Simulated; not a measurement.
# Cs₂O: zone-centre modes as displacements

Cs₂O, trigonal, space group R3̄m (No. 166), with a = 4.004 Å and c = 19.421 Å. The arrows show how the atoms move in two of the vibrations at the zone centre; half a period later all arrows turn round. Modes computed with LDA by linear response (a plane-wave cutoff of 420 eV and 12 × 12 × 12 k-points), at the computed lattice constants.

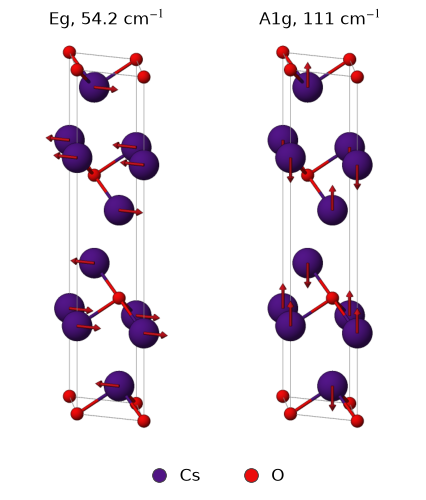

- The Eg mode at 54.2 cm⁻¹ is twofold, so the motion can also point elsewhere; in it only Cs atoms move.
- The A1g mode at 111 cm⁻¹: only Cs atoms move.

Cost of the run (DFPT phonons, LDA, Cs2O, 3 atoms, k-mesh 12×12×12, cutoff 420 eV): 2.3 min of wall time on 4 threads of Arm Neoverse V1, shared host.
